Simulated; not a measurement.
## Mg_Ga in GaN (F-43m): charge-transition levels and formation energies

Wanted: the transition levels of a substitutional impurity in GaN (F-43m), from a cell of 54 host atoms with 1 Ga taken out and 1 Mg put in.

Main program and level: unnamed code; place-levels on r2SCAN runs: charge-transition levels and formation energies with image-charge correction and potential alignment at the atomic sites; PAW set soft_1.

### 1. Set-up

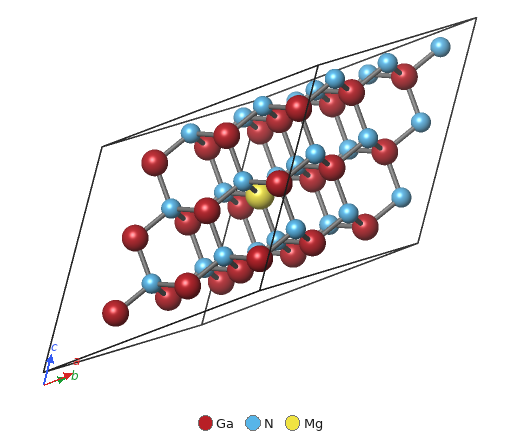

Start, viewed from a free direction; gallium red, nitrogen blue, magnesium yellow.

The cell holds 54 atoms: 26 Ga, 27 N and 1 Mg. Cell: a = 9.542 Å, b = 9.542 Å, c = 9.542 Å, α = 60.0°, β = 60.0°, γ = 60.0°. It derives from GaN (space group F-43m). Nearest the centre at fractional (0.333, 0.667, 0.667): Mg35 at 0.00 Å, N30 at 1.95 Å, N18 at 1.95 Å, N34 at 1.95 Å, N36 at 1.95 Å, Ga33 at 3.18 Å, Ga17 at 3.18 Å, Ga29 at 3.18 Å.

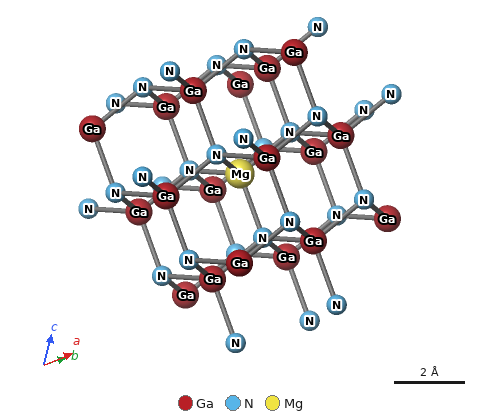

The atoms within 5 Å of the centre.

Coordinates:

```xyz
54
Lattice="0.0000 6.7473 6.7473 6.7473 0.0000 6.7473 6.7473 6.7473 0.0000" Properties=species:S:1:pos:R:3 pbc="T T T"
Ga    0.0000    0.0000    0.0000
N     1.1245    1.1245    1.1245
Ga    2.2491    2.2491    0.0000
N     3.3736    3.3736    1.1245
Ga    4.4982    4.4982    0.0000
N     5.6227    5.6227    1.1245
Ga    2.2491    0.0000    2.2491
N     3.3736    1.1245    3.3736
Ga    4.4982    2.2491    2.2491
N     5.6227    3.3736    3.3736
Ga    6.7473    4.4982    2.2491
N     7.8718    5.6227    3.3736
Ga    4.4982    0.0000    4.4982
N     5.6227    1.1245    5.6227
Ga    6.7473    2.2491    4.4982
N     7.8718    3.3736    5.6227
Ga    8.9964    4.4982    4.4982
N    10.1209    5.6227    5.6227
Ga    0.0000    2.2491    2.2491
N     1.1245    3.3736    3.3736
Ga    2.2491    4.4982    2.2491
N     3.3736    5.6227    3.3736
Ga    4.4982    6.7473    2.2491
N     5.6227    7.8718    3.3736
Ga    2.2491    2.2491    4.4982
N     3.3736    3.3736    5.6227
Ga    4.4982    4.4982    4.4982
N     5.6227    5.6227    5.6227
Ga    6.7473    6.7473    4.4982
N     7.8718    7.8718    5.6227
Ga    4.4982    2.2491    6.7473
N     5.6227    3.3736    7.8718
Ga    6.7473    4.4982    6.7473
N     7.8718    5.6227    7.8718
Mg    8.9964    6.7473    6.7473
N    10.1209    7.8718    7.8718
Ga    0.0000    4.4982    4.4982
N     1.1245    5.6227    5.6227
Ga    2.2491    6.7473    4.4982
N     3.3736    7.8718    5.6227
Ga    4.4982    8.9964    4.4982
N     5.6227   10.1209    5.6227
Ga    2.2491    4.4982    6.7473
N     3.3736    5.6227    7.8718
Ga    4.4982    6.7473    6.7473
N     5.6227    7.8718    7.8718
Ga    6.7473    8.9964    6.7473
N     7.8718   10.1209    7.8718
Ga    4.4982    4.4982    8.9964
N     5.6227    5.6227   10.1209
Ga    6.7473    6.7473    8.9964
N     7.8718    7.8718   10.1209
Ga    8.9964    8.9964    8.9964
N    10.1209   10.1209   10.1209
```

The host's dielectric constants go in as inputs: 6.00 for the electrons alone, 10.56 with the ions, computed on the host (DFPT, PBEsol, on the r2SCAN cell), and a cell off the functional's own equilibrium shifts the ionic part.

The cell's shortest repeat is 9.5 Å.

### 2. Charge states

Levels follow from differences of total energies between charge states, each relaxed by itself.

Each atom starts 0.05 Å or so off its site in a random direction: a symmetric start keeps its symmetry, and would miss off-centre moves and Jahn–Teller distortions. Forces are taken on a 2×2×2 shifted mesh. The cell holds 1 electron more than the neutral one, with a uniform background that keeps it neutral on the whole.

The sampling was tested on the host first: at the k-points planned (1x1x1 shifted 0.25 0.25 0.25) its energy lies 0.067 eV an atom from the dense-mesh value, so the final energies take a denser sampling.

One state's input; the others differ in charge, spin, start and seed, and in occupations where the table says so.

File qm1.relax/input.yaml:

```yaml
crystal:
  lattice:
    - [0.0, 6.74729083, 6.74729083]
    - [6.74729083, 0.0, 6.74729083]
    - [6.74729083, 6.74729083, 0.0]
  atoms:
    - { symbol: Ga, position: [0.0, 0.0, 0.0] }
    - { symbol: "N", position: [0.08333333, 0.08333333, 0.08333333] }
    - { symbol: Ga, position: [0.0, 0.0, 0.33333333] }
    - { symbol: "N", position: [0.08333333, 0.08333333, 0.41666667] }
    - { symbol: Ga, position: [0.0, 0.0, 0.66666667] }
    - { symbol: "N", position: [0.08333333, 0.08333333, 0.75] }
    - { symbol: Ga, position: [0.0, 0.33333333, 0.0] }
    - { symbol: "N", position: [0.08333333, 0.41666667, 0.08333333] }
    - { symbol: Ga, position: [0.0, 0.33333333, 0.33333333] }
    - { symbol: "N", position: [0.08333333, 0.41666667, 0.41666667] }
    - { symbol: Ga, position: [0.0, 0.33333333, 0.66666667] }
    - { symbol: "N", position: [0.08333333, 0.41666667, 0.75] }
    - { symbol: Ga, position: [0.0, 0.66666667, 0.0] }
    - { symbol: "N", position: [0.08333333, 0.75, 0.08333333] }
    - { symbol: Ga, position: [0.0, 0.66666667, 0.33333333] }
    - { symbol: "N", position: [0.08333333, 0.75, 0.41666667] }
    - { symbol: Ga, position: [0.0, 0.66666667, 0.66666667] }
    - { symbol: "N", position: [0.08333333, 0.75, 0.75] }
    - { symbol: Ga, position: [0.33333333, 0.0, 0.0] }
    - { symbol: "N", position: [0.41666667, 0.08333333, 0.08333333] }
    - { symbol: Ga, position: [0.33333333, 0.0, 0.33333333] }
    - { symbol: "N", position: [0.41666667, 0.08333333, 0.41666667] }
    - { symbol: Ga, position: [0.33333333, 0.0, 0.66666667] }
    - { symbol: "N", position: [0.41666667, 0.08333333, 0.75] }
    - { symbol: Ga, position: [0.33333333, 0.33333333, 0.0] }
    - { symbol: "N", position: [0.41666667, 0.41666667, 0.08333333] }
    - { symbol: Ga, position: [0.33333333, 0.33333333, 0.33333333] }
    - { symbol: "N", position: [0.41666667, 0.41666667, 0.41666667] }
    - { symbol: Ga, position: [0.33333333, 0.33333333, 0.66666667] }
    - { symbol: "N", position: [0.41666667, 0.41666667, 0.75] }
    - { symbol: Ga, position: [0.33333333, 0.66666667, 0.0] }
    - { symbol: "N", position: [0.41666667, 0.75, 0.08333333] }
    - { symbol: Ga, position: [0.33333333, 0.66666667, 0.33333333] }
    - { symbol: "N", position: [0.41666667, 0.75, 0.41666667] }
    - { symbol: Mg, position: [0.33333333, 0.66666667, 0.66666667] }
    - { symbol: "N", position: [0.41666667, 0.75, 0.75] }
    - { symbol: Ga, position: [0.66666667, 0.0, 0.0] }
    - { symbol: "N", position: [0.75, 0.08333333, 0.08333333] }
    - { symbol: Ga, position: [0.66666667, 0.0, 0.33333333] }
    - { symbol: "N", position: [0.75, 0.08333333, 0.41666667] }
    - { symbol: Ga, position: [0.66666667, 0.0, 0.66666667] }
    - { symbol: "N", position: [0.75, 0.08333333, 0.75] }
    - { symbol: Ga, position: [0.66666667, 0.33333333, 0.0] }
    - { symbol: "N", position: [0.75, 0.41666667, 0.08333333] }
    - { symbol: Ga, position: [0.66666667, 0.33333333, 0.33333333] }
    - { symbol: "N", position: [0.75, 0.41666667, 0.41666667] }
    - { symbol: Ga, position: [0.66666667, 0.33333333, 0.66666667] }
    - { symbol: "N", position: [0.75, 0.41666667, 0.75] }
    - { symbol: Ga, position: [0.66666667, 0.66666667, 0.0] }
    - { symbol: "N", position: [0.75, 0.75, 0.08333333] }
    - { symbol: Ga, position: [0.66666667, 0.66666667, 0.33333333] }
    - { symbol: "N", position: [0.75, 0.75, 0.41666667] }
    - { symbol: Ga, position: [0.66666667, 0.66666667, 0.66666667] }
    - { symbol: "N", position: [0.75, 0.75, 0.75] }
  host:
    repeats: [3, 3, 3]
    atoms:
      - { symbol: Ga, position: [0.0, 0.0, 0.0] }
      - { symbol: "N", position: [0.25, 0.25, 0.25] }
total_charge: -1
basis:
  ecutwfc: 500
  xc_grid: 2
hamiltonian:
  xc: r2scan
  pseudopotentials: { kind: paw, paw: { folder: soft_1 } }
kpoints:
  mp_grid: { grid: [2, 2, 2], shift: [0.5, 0.5, 0.5] }
scf:
  occupations: { method: fixed }
  max_iter: 80
output:
  forces: true
  charged_corrections:
    epsilon: 6.0
    static_epsilon: 10.56
    defect_position: [0.333333, 0.666667, 0.666667]
relax:
  f_tol: 0.02
  max_steps: 80
  random_displacement: { amplitude: 0.05, seed: 9600 }
checkpoint:
  write: "../qm1.relax.run"
  compress: false
  write_wavefunctions: true
  write_every: 100000
```

Command:

```
$ dft run input.yaml --threads 4 --pin off --max-ram 15073MiB --backend cpu --events-out ev --progress --plain --runs-dir out
```

The run of this state that the levels use, under r2SCAN:

File qm1.point/input.yaml:

```yaml
crystal:
  checkpoint: "../qm1.relax.run"
  host: checkpoint
total_charge: -1
basis:
  ecutwfc: 500
  xc_grid: 2
hamiltonian:
  xc: r2scan
  pseudopotentials: { kind: paw, paw: { folder: soft_1 } }
kpoints:
  mp_grid: { grid: [2, 2, 2], shift: [0.5, 0.5, 0.5] }
scf:
  occupations: { method: fermi_dirac, width: 0.01 }
  max_iter: 80
output:
  forces: true
  eigenvalues: true
  charged_corrections:
    epsilon: 6.0
    static_epsilon: 10.56
    defect_position: [0.333333, 0.666667, 0.666667]
  eigenstates: { localisation: true }
  populations: true
  band_densities: [{ bands: [v1, v1] }, { bands: [c1, c1] }]
  write_density: true
  write_potential: true
  volumetric_format: npy
checkpoint:
  read: "../qm1.relax.run"
  write: "../qm1.point.run"
  compress: false
  write_wavefunctions: false
  write_every: 100000
```

Relaxations under r2SCAN at a 2×2×2 shifted mesh; times on 4 threads of Arm Neoverse V1, shared host:

| charge | moment (μB) | occupations | outcome | steps | largest displacement against the far atoms (Å) | time |
| --- | --- | --- | --- | --- | --- | --- |
| −1 | 0 | fixed | converged | 5 | 0.07 | 5.3 min |
| 0 | 1 | fixed | converged | 8 | 0.09 | 21 min |
| +1 | 0 | fixed | not converged | 2 | - | 7.3 min |
| +1 | 0 | fermi-dirac | converged | 4 | 0.09 | 5.3 min |
| +1 | 2 | fixed | converged | 5 | 0.10 | 14 min |

Single points under r2SCAN at a 2×2×2 shifted mesh; times on 4 threads of Arm Neoverse V1, shared host:

| charge | moment (μB) | occupations | outcome | time |
| --- | --- | --- | --- | --- |
| −1 | 0 | fermi-dirac | converged | 77 s |
| 0 | 1 | fermi-dirac | converged | 3.4 min |
| +1 | 0 | fermi-dirac | converged | 57 s |
| +1 | 2 | fermi-dirac | converged | 2.1 min |

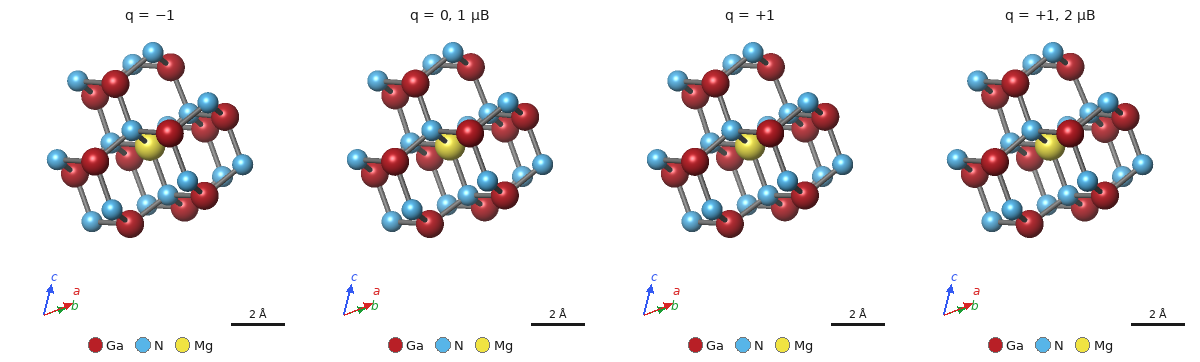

The structures near the centre after relaxation with r2SCAN, by charge.

Distances (Å) from Mg35 to the nearest atoms after relaxation with r2SCAN:

| charge | moment (μB) | 1. | 2. | 3. | 4. | 5. | 6. |
| --- | --- | --- | --- | --- | --- | --- | --- |
| −1 | 0 | N 2.02 | N 2.02 | N 2.02 | N 2.02 | Ga 3.17 | Ga 3.17 |
| 0 | 1 | N 2.01 | N 2.03 | N 2.04 | N 2.04 | Ga 3.17 | Ga 3.17 |
| +1 | 0 | N 2.01 | N 2.04 | N 2.04 | N 2.04 | Ga 3.17 | Ga 3.17 |
| +1 | 2 | N 2.04 | N 2.04 | N 2.04 | N 2.05 | Ga 3.18 | Ga 3.18 |

(Part 1 of 2 ends here.)

[Logs are printed without paths, hosts, clocks, repeated set-up lines and the standing remarks that a program may print on its own settings, such as how far it seeks lower states.]

[Hosts, paths, dates, database ids (printed as entryN), source tags and the programs' standing remarks are cut or masked in the printed files.]

[Where a table of states has a column of steps, it counts the stored structures, which are thinned; the runs took as many ionic steps or more.]

[A defect's name tells the site on which it was built; relaxed atoms can leave that site.]

[For some hosts the program warned that the k-mesh of the response run may be too coarse for force constants and the static dielectric constant; such warnings are not shown here.]
